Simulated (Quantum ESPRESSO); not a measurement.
**Single-point calculation, with input and output: MnNi₃ (part 1 of 4)**

System: MnNi₃ (4 atoms in the cell).
Method: Kohn-Sham DFT of a periodic cell, PBEsol, DFT+U, GBRV 1.5 PBEsol, spin-polarised (Quantum ESPRESSO 7.5).

The structure derives from an entry of the Crystallography Open Database.

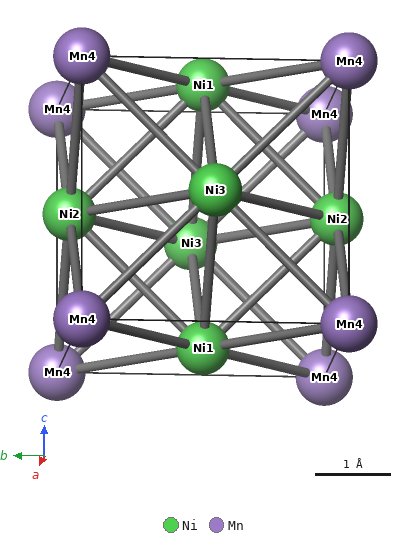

*The input geometry (ball-and-stick view of the cell of the calculation, seen at an oblique angle; atoms are numbered from 1 in the order of the input). An atom can appear more than once, as a periodic image.*

Near neighbours in the periodic cell (some may lie outside the picture): Ni has 4 Mn at 2.54 Å and 8 Ni at 2.54 Å; Mn has 12 Ni at 2.54 Å.

## Input file
```
&CONTROL
  calculation = 'scf'
  prefix = 'pwscf'
  outdir = './tmp'
  pseudo_dir = './pseudo'
  tprnfor = .true.
  tstress = .true.
  disk_io = 'nowf'
/
&SYSTEM
  ibrav = 0
  nat = 4
  ntyp = 3
  ecutwfc = 45
  ecutrho = 360
  nbnd = 49
  occupations = 'smearing'
  smearing = 'fd'
  degauss = 0.00367493
  nspin = 2
  starting_magnetization(1) = 0.0556
  starting_magnetization(2) = -0.0556
  starting_magnetization(3) = -0.2667
/
&ELECTRONS
  conv_thr = 8d-10
  electron_maxstep = 120
  mixing_beta = 0.3
/
ATOMIC_SPECIES
Ni1   58.6934 ni_pbesol_v1.4.uspp.F.UPF
Ni2   58.6934 ni_pbesol_v1.4.uspp.F.UPF
Mn    54.9380 mn_pbesol_v1.5.uspp.F.UPF
CELL_PARAMETERS angstrom
   3.5930000000    0.0000000000    0.0000000000
   0.0000000000    3.5930000000    0.0000000000
   0.0000000000    0.0000000000    3.5930000000
ATOMIC_POSITIONS angstrom
Ni1    1.7965000000    1.7965000000    0.0000000000
Ni2    1.7965000000    0.0000000000    1.7965000000
Ni1    0.0000000000    1.7965000000    1.7965000000
Mn     0.0000000000    0.0000000000    0.0000000000
K_POINTS automatic
5 5 5 0 0 0
HUBBARD {ortho-atomic}
U Ni1-3d 6.0
U Ni2-3d 6.0
U Mn-3d 6.0
```

Launch command:
```bash
OMP_NUM_THREADS=1 mpirun -n 2 pw.x -nk 2 -in pw.in > pw.out
```

## Output
```
This program is part of the open-source Quantum ESPRESSO suite
     for quantum simulation of materials; please cite
         "P. Giannozzi et al., J. Phys.:Condens. Matter 21 395502 (2009);
         "P. Giannozzi et al., J. Phys.:Condens. Matter 29 465901 (2017);
         "P. Giannozzi et al., J. Chem. Phys. 152 154105 (2020);
          URL
     in publications or presentations arising from this work. More details at

     Message from routine setup:
     using ibrav=0 with symmetry is DISCOURAGED, use correct ibrav instead

     K-points division:     npool     =       2
     Subspace diagonalization in iterative solution of the eigenvalue problem:
     a serial algorithm will be used

     G-vector sticks info
     --------------------
     sticks:   dense  smooth     PW     G-vecs:    dense   smooth      PW
     Sum        1313     665    193                36137    12893    2103

     Using Slab Decomposition

     bravais-lattice index     =            0
     lattice parameter (alat)  =       6.7898  a.u.
     unit-cell volume          =     313.0172 (a.u.)^3
     number of atoms/cell      =            4
     number of atomic types    =            3
     number of electrons       =        69.00
     number of Kohn-Sham states=           49
     kinetic-energy cutoff     =      45.0000  Ry
     charge density cutoff     =     360.0000  Ry
     scf convergence threshold =      8.0E-10
     mixing beta               =       0.3000
     number of iterations used =            8  plain     mixing
     Exchange-correlation= SLA  PW   PSX  PSC
                           (   1   4  10   8   0   0   0)
     Hubbard projectors: ortho-atomic
     Hubbard parameters of DFT+U (Dudarev formulation) in eV:
     U(Ni1-3d) =  6.0000
     U(Ni2-3d) =  6.0000
     U(Mn-3d) =  6.0000

     Internal variables: lda_plus_u =T, lda_plus_u_kind = 0

     Internal variables: orbital_resolved =F, hub_pot_fix =F, apply_U = F

     celldm(1)=   6.789786  celldm(2)=   0.000000  celldm(3)=   0.000000
     celldm(4)=   0.000000  celldm(5)=   0.000000  celldm(6)=   0.000000

     crystal axes: (cart. coord. in units of alat)
               a(1) = (   1.000000   0.000000   0.000000 )
               a(2) = (   0.000000   1.000000   0.000000 )
               a(3) = (   0.000000   0.000000   1.000000 )

     reciprocal axes: (cart. coord. in units 2 pi/alat)
               b(1) = (  1.000000  0.000000  0.000000 )
               b(2) = (  0.000000  1.000000  0.000000 )
               b(3) = (  0.000000  0.000000  1.000000 )

     PseudoPot. # 1 for Ni read from file:
     ni_pbesol_v1.4.uspp.F.UPF
     Pseudo is Ultrasoft + core correction, Zval = 18.0
     Generated by new atomic code, or converted to UPF format
     Using radial grid of  865 points,  6 beta functions with:
                l(1) =   0
                l(2) =   0
                l(3) =   1
                l(4) =   1
                l(5) =   2
                l(6) =   2
     Q(r) pseudized with 10 coefficients,  rinner =    0.980   0.980   0.980
                                                       0.980   0.980

     PseudoPot. # 2 for Ni read from file:
     ni_pbesol_v1.4.uspp.F.UPF
     Pseudo is Ultrasoft + core correction, Zval = 18.0
     Generated by new atomic code, or converted to UPF format
     Using radial grid of  865 points,  6 beta functions with:
                l(1) =   0
                l(2) =   0
                l(3) =   1
                l(4) =   1
                l(5) =   2
                l(6) =   2
     Q(r) pseudized with 10 coefficients,  rinner =    0.980   0.980   0.980
                                                       0.980   0.980

     PseudoPot. # 3 for Mn read from file:
     mn_pbesol_v1.5.uspp.F.UPF
     Pseudo is Ultrasoft + core correction, Zval = 15.0
     Generated by new atomic code, or converted to UPF format
     Using radial grid of  859 points,  6 beta functions with:
                l(1) =   0
                l(2) =   0
                l(3) =   1
                l(4) =   1
                l(5) =   2
                l(6) =   2
     Q(r) pseudized with  8 coefficients,  rinner =    0.950   0.950   0.950
                                                       0.950   0.950

     atomic species   valence    mass     pseudopotential
     Ni1              18.00    58.69340     Ni( 1.00)
     Ni2              18.00    58.69340     Ni( 1.00)
     Mn               15.00    54.93800     Mn( 1.00)

     Starting magnetic structure
     atomic species   magnetization
     Ni1             0.056
     Ni2            -0.056
     Mn             -0.267

     16 Sym. Ops., with inversion, found

   Cartesian axes

     site n.     atom                  positions (alat units)
         1        Ni1    tau(   1) = (   0.5000000   0.5000000   0.0000000  )
         2        Ni2    tau(   2) = (   0.5000000   0.0000000   0.5000000  )
         3        Ni1    tau(   3) = (   0.0000000   0.5000000   0.5000000  )
         4        Mn     tau(   4) = (   0.0000000   0.0000000   0.0000000  )

     number of k points=    18  Fermi-Dirac smearing, width (Ry)=  0.0037
                       cart. coord. in units 2pi/alat
        k(    1) = (   0.0000000   0.0000000   0.0000000), wk =   0.0080000
        k(    2) = (   0.0000000   0.0000000   0.2000000), wk =   0.0320000
        k(    3) = (   0.0000000   0.0000000   0.4000000), wk =   0.0320000
        k(    4) = (   0.0000000   0.2000000   0.2000000), wk =   0.0640000
        k(    5) = (   0.0000000   0.2000000   0.4000000), wk =   0.0640000
        k(    6) = (   0.0000000   0.4000000   0.4000000), wk =   0.0640000
        k(    7) = (   0.2000000   0.2000000   0.2000000), wk =   0.0640000
        k(    8) = (   0.2000000   0.2000000   0.4000000), wk =   0.1280000
        k(    9) = (   0.2000000   0.4000000   0.4000000), wk =   0.1280000
        k(   10) = (   0.4000000   0.4000000   0.4000000), wk =   0.0640000
        k(   11) = (   0.0000000   0.2000000   0.0000000), wk =   0.0160000
        k(   12) = (   0.0000000   0.4000000   0.0000000), wk =   0.0160000
        k(   13) = (   0.2000000   0.0000000   0.2000000), wk =   0.0320000
        k(   14) = (   0.2000000   0.4000000   0.0000000), wk =   0.0640000
        k(   15) = (   0.4000000   0.0000000   0.2000000), wk =   0.0640000
        k(   16) = (   0.4000000   0.0000000   0.4000000), wk =   0.0320000
        k(   17) = (   0.2000000   0.4000000   0.2000000), wk =   0.0640000
        k(   18) = (   0.4000000   0.2000000   0.4000000), wk =   0.0640000

     Dense  grid:    36137 G-vectors     FFT dimensions: (  45,  45,  45)

     Smooth grid:    12893 G-vectors     FFT dimensions: (  30,  30,  30)

     Check: negative core charge=   -0.000014
     Generating pointlists ...
     new r_m :   0.2917 (alat units)  1.9805 (a.u.) for type    1
     new r_m :   0.2917 (alat units)  1.9805 (a.u.) for type    2
     new r_m :   0.2917 (alat units)  1.9805 (a.u.) for type    3

     Initial potential from superposition of free atoms

     starting charge      62.4999, renormalised to      69.0000

     STARTING HUBBARD OCCUPATIONS:

     =================== HUBBARD OCCUPATIONS ===================
     ------------------------ ATOM    1 ------------------------
     Tr[ns(  1)] (up, down, total) =   5.00000  3.00000  8.00000
     Atomic magnetic moment for atom   1 =   2.00000
     SPIN  1
     eigenvalues:
       1.000  1.000  1.000  1.000  1.000
     eigenvectors (columns):
       1.000  0.000  0.000  0.000  0.000
       0.000  1.000  0.000  0.000  0.000
       0.000  0.000  1.000  0.000  0.000
       0.000  0.000  0.000  1.000  0.000
       0.000  0.000  0.000  0.000  1.000
     occupation matrix ns (before diag.):
       1.000  0.000  0.000  0.000  0.000
       0.000  1.000  0.000  0.000  0.000
       0.000  0.000  1.000  0.000  0.000
       0.000  0.000  0.000  1.000  0.000
       0.000  0.000  0.000  0.000  1.000
     SPIN  2
     eigenvalues:
       0.600  0.600  0.600  0.600  0.600
     eigenvectors (columns):
       1.000  0.000  0.000  0.000  0.000
       0.000  1.000  0.000  0.000  0.000
       0.000  0.000  1.000  0.000  0.000
       0.000  0.000  0.000  1.000  0.000
       0.000  0.000  0.000  0.000  1.000
     occupation matrix ns (before diag.):
       0.600  0.000  0.000  0.000  0.000
       0.000  0.600  0.000  0.000  0.000
       0.000  0.000  0.600  0.000  0.000
       0.000  0.000  0.000  0.600  0.000
       0.000  0.000  0.000  0.000  0.600
     ------------------------ ATOM    2 ------------------------
     Tr[ns(  2)] (up, down, total) =   3.00000  5.00000  8.00000
     Atomic magnetic moment for atom   2 =  -2.00000
     SPIN  1
     eigenvalues:
       0.600  0.600  0.600  0.600  0.600
     eigenvectors (columns):
       1.000  0.000  0.000  0.000  0.000
       0.000  1.000  0.000  0.000  0.000
       0.000  0.000  1.000  0.000  0.000
       0.000  0.000  0.000  1.000  0.000
       0.000  0.000  0.000  0.000  1.000
     occupation matrix ns (before diag.):
       0.600  0.000  0.000  0.000  0.000
       0.000  0.600  0.000  0.000  0.000
       0.000  0.000  0.600  0.000  0.000
       0.000  0.000  0.000  0.600  0.000
       0.000  0.000  0.000  0.000  0.600
     SPIN  2
     eigenvalues:
       1.000  1.000  1.000  1.000  1.000
     eigenvectors (columns):
       1.000  0.000  0.000  0.000  0.000
       0.000  1.000  0.000  0.000  0.000
       0.000  0.000  1.000  0.000  0.000
       0.000  0.000  0.000  1.000  0.000
       0.000  0.000  0.000  0.000  1.000
     occupation matrix ns (before diag.):
       1.000  0.000  0.000  0.000  0.000
       0.000  1.000  0.000  0.000  0.000
       0.000  0.000  1.000  0.000  0.000
       0.000  0.000  0.000  1.000  0.000
       0.000  0.000  0.000  0.000  1.000
     ------------------------ ATOM    3 ------------------------
     Tr[ns(  3)] (up, down, total) =   5.00000  3.00000  8.00000
     Atomic magnetic moment for atom   3 =   2.00000
     SPIN  1
     eigenvalues:
       1.000  1.000  1.000  1.000  1.000
     eigenvectors (columns):
       1.000  0.000  0.000  0.000  0.000
       0.000  1.000  0.000  0.000  0.000
       0.000  0.000  1.000  0.000  0.000
       0.000  0.000  0.000  1.000  0.000
       0.000  0.000  0.000  0.000  1.000
     occupation matrix ns (before diag.):
       1.000  0.000  0.000  0.000  0.000
       0.000  1.000  0.000  0.000  0.000
       0.000  0.000  1.000  0.000  0.000
       0.000  0.000  0.000  1.000  0.000
       0.000  0.000  0.000  0.000  1.000
     SPIN  2
     eigenvalues:
       0.600  0.600  0.600  0.600  0.600
     eigenvectors (columns):
       1.000  0.000  0.000  0.000  0.000
       0.000  1.000  0.000  0.000  0.000
       0.000  0.000  1.000  0.000  0.000
       0.000  0.000  0.000  1.000  0.000
       0.000  0.000  0.000  0.000  1.000
     occupation matrix ns (before diag.):
       0.600  0.000  0.000  0.000  0.000
       0.000  0.600  0.000  0.000  0.000
       0.000  0.000  0.600  0.000  0.000
       0.000  0.000  0.000  0.600  0.000
       0.000  0.000  0.000  0.000  0.600
     ------------------------ ATOM    4 ------------------------
     Tr[ns(  4)] (up, down, total) =   0.00000  5.00000  5.00000
     Atomic magnetic moment for atom   4 =  -5.00000
     SPIN  1
     eigenvalues:
       0.000  0.000  0.000  0.000  0.000
     eigenvectors (columns):
       1.000  0.000  0.000  0.000  0.000
       0.000  1.000  0.000  0.000  0.000
       0.000  0.000  1.000  0.000  0.000
       0.000  0.000  0.000  1.000  0.000
       0.000  0.000  0.000  0.000  1.000
     occupation matrix ns (before diag.):
       0.000  0.000  0.000  0.000  0.000
       0.000  0.000  0.000  0.000  0.000
       0.000  0.000  0.000  0.000  0.000
       0.000  0.000  0.000  0.000  0.000
       0.000  0.000  0.000  0.000  0.000
     SPIN  2
     eigenvalues:
       1.000  1.000  1.000  1.000  1.000
     eigenvectors (columns):
       1.000  0.000  0.000  0.000  0.000
       0.000  1.000  0.000  0.000  0.000
       0.000  0.000  1.000  0.000  0.000
       0.000  0.000  0.000  1.000  0.000
       0.000  0.000  0.000  0.000  1.000
     occupation matrix ns (before diag.):
       1.000  0.000  0.000  0.000  0.000
       0.000  1.000  0.000  0.000  0.000
       0.000  0.000  1.000  0.000  0.000
       0.000  0.000  0.000  1.000  0.000
       0.000  0.000  0.000  0.000  1.000

     Number of occupied Hubbard levels =   29.0000

     Atomic wfc used for Hubbard projectors are orthogonalized

     Starting wfcs are   52 randomized atomic wfcs

     Self-consistent Calculation

     iteration #  1     ecut=    45.00 Ry     beta= 0.30
     Davidson diagonalization with overlap
     ethr =  1.00E-02,  avg # of iterations =  4.4

     =================== HUBBARD OCCUPATIONS ===================
     ------------------------ ATOM    1 ------------------------
     Tr[ns(  1)] (up, down, total) =   2.63502  1.71339  4.34842
     Atomic magnetic moment for atom   1 =   0.92163
     SPIN  1
     eigenvalues:
       0.454  0.496  0.541  0.543  0.600
     eigenvectors (columns):
      -0.000 -0.000  0.242  0.000 -0.970
      -1.000  0.000  0.000 -0.000  0.000
      -0.000 -1.000  0.000 -0.000  0.000
       0.000  0.000  0.970  0.000  0.242
       0.000  0.000  0.000 -1.000 -0.000
     occupation matrix ns (before diag.):
       0.597 -0.000 -0.000 -0.014  0.000
      -0.000  0.454 -0.000  0.000  0.000
      -0.000 -0.000  0.496  0.000  0.000
      -0.014  0.000  0.000  0.545 -0.000
       0.000  0.000  0.000 -0.000  0.543
     SPIN  2
     eigenvalues:
       0.268  0.271  0.332  0.399  0.444
     eigenvectors (columns):
      -0.000  0.000  0.000  0.267 -0.964
      -0.000  0.000  1.000 -0.000  0.000
      -0.000  1.000 -0.000 -0.000  0.000
       0.000 -0.000 -0.000 -0.964 -0.267
       1.000  0.000  0.000  0.000 -0.000
     occupation matrix ns (before diag.):
       0.440 -0.000 -0.000  0.011  0.000
      -0.000  0.332 -0.000  0.000  0.000
      -0.000 -0.000  0.271  0.000  0.000
       0.011  0.000  0.000  0.402 -0.000
       0.000  0.000  0.000 -0.000  0.268
     ------------------------ ATOM    2 ------------------------
     Tr[ns(  2)] (up, down, total) =   1.68094  2.92916  4.61010
     Atomic magnetic moment for atom   2 =  -1.24822
     SPIN  1
     eigenvalues:
       0.269  0.269  0.336  0.376  0.431
     eigenvectors (columns):
      -0.000 -0.000  0.866  0.000  0.500
      -0.000 -0.000  0.000 -1.000  0.000
      -0.735  0.678 -0.000  0.000  0.000
       0.000  0.000 -0.500 -0.000  0.866
       0.678  0.735  0.000 -0.000 -0.000
     occupation matrix ns (before diag.):
       0.359 -0.000 -0.000  0.041  0.000
      -0.000  0.376 -0.000  0.000  0.000
      -0.000 -0.000  0.269  0.000  0.000
       0.041  0.000  0.000  0.407 -0.000
       0.000  0.000  0.000 -0.000  0.269
     SPIN  2
     eigenvalues:
       0.498  0.498  0.575  0.653  0.706
     eigenvectors (columns):
      -0.000 -0.000  0.866 -0.500  0.000
      -0.000 -0.000  0.000  0.000 -1.000
      -0.699  0.715 -0.000 -0.000  0.000
       0.000  0.000 -0.500 -0.866 -0.000
       0.715  0.699  0.000  0.000 -0.000
     occupation matrix ns (before diag.):
       0.594 -0.000 -0.000  0.034  0.000
      -0.000  0.706 -0.000  0.000  0.000
      -0.000 -0.000  0.498  0.000  0.000
       0.034  0.000  0.000  0.634 -0.000
       0.000  0.000  0.000 -0.000  0.498
     ------------------------ ATOM    3 ------------------------
     Tr[ns(  3)] (up, down, total) =   2.63502  1.71339  4.34842
     Atomic magnetic moment for atom   3 =   0.92163
     SPIN  1
     eigenvalues:
       0.454  0.496  0.541  0.543  0.600
     eigenvectors (columns):
       0.000 -0.000 -0.719  0.000 -0.695
       1.000  0.000 -0.000 -0.000  0.000
       0.000 -0.000  0.000  1.000  0.000
      -0.000  0.000 -0.695  0.000  0.719
      -0.000  1.000  0.000  0.000 -0.000
     occupation matrix ns (before diag.):
       0.570 -0.000 -0.000 -0.029  0.000
      -0.000  0.454 -0.000  0.000  0.000
      -0.000 -0.000  0.543  0.000  0.000
      -0.029  0.000  0.000  0.572 -0.000
       0.000  0.000  0.000 -0.000  0.496
     SPIN  2
     eigenvalues:
       0.268  0.271  0.332  0.399  0.444
     eigenvectors (columns):
       0.000 -0.000  0.000 -0.968  0.251
       0.000 -0.000  1.000  0.000 -0.000
       1.000  0.000 -0.000  0.000 -0.000
      -0.000  0.000 -0.000 -0.251 -0.968
      -0.000  1.000  0.000 -0.000  0.000
     occupation matrix ns (before diag.):
       0.402 -0.000 -0.000 -0.011  0.000
      -0.000  0.332 -0.000  0.000  0.000
      -0.000 -0.000  0.268  0.000  0.000
      -0.011  0.000  0.000  0.441 -0.000
       0.000  0.000  0.000 -0.000  0.271
     ------------------------ ATOM    4 ------------------------
     Tr[ns(  4)] (up, down, total) =   1.61878  4.37741  5.99619
     Atomic magnetic moment for atom   4 =  -2.75862
     SPIN  1
     eigenvalues:
       0.271  0.271  0.334  0.335  0.407
     eigenvectors (columns):
      -0.000 -0.000  0.866  0.000  0.500
      -0.000 -0.000  0.000 -1.000  0.000
      -0.686  0.727 -0.000  0.000  0.000
       0.000  0.000 -0.500 -0.000  0.866
       0.727  0.686  0.000 -0.000 -0.000
     occupation matrix ns (before diag.):
       0.353 -0.000 -0.000  0.032  0.000
      -0.000  0.335 -0.000  0.000  0.000
      -0.000 -0.000  0.271  0.000  0.000
       0.032  0.000  0.000  0.389 -0.000
       0.000  0.000  0.000 -0.000  0.271
     SPIN  2
     eigenvalues:
       0.848  0.848  0.861  0.906  0.914
     eigenvectors (columns):
      -0.000 -0.000  0.866 -0.500 -0.000
      -0.000  0.000  0.000  0.000 -1.000
      -0.691  0.723 -0.000 -0.000  0.000
       0.000  0.000 -0.500 -0.866 -0.000
       0.723  0.691  0.000  0.000 -0.000
     occupation matrix ns (before diag.):
       0.872 -0.000 -0.000  0.019  0.000
      -0.000  0.914 -0.000  0.000  0.000
      -0.000 -0.000  0.848  0.000  0.000
       0.019  0.000  0.000  0.894 -0.000
       0.000  0.000  0.000 -0.000  0.848

     Number of occupied Hubbard levels =   19.3031

     total energy              =   -1220.37002449 Ry
     estimated scf accuracy    <      84.17527669 Ry

     total magnetization       =    -2.39 Bohr mag/cell
     absolute magnetization    =     6.03 Bohr mag/cell

     iteration #  2     ecut=    45.00 Ry     beta= 0.30
     Davidson diagonalization with overlap
     ethr =  1.00E-02,  avg # of iterations =  3.0

     total energy              =   -1233.94166666 Ry
     estimated scf accuracy    <      37.23346731 Ry
```

Time and hardware: the PBEsol+U single point behind this (4 atoms in its input) took 79 s on 2 MPI ranks of Arm Neoverse V2. The host was shared, so the time is rough.
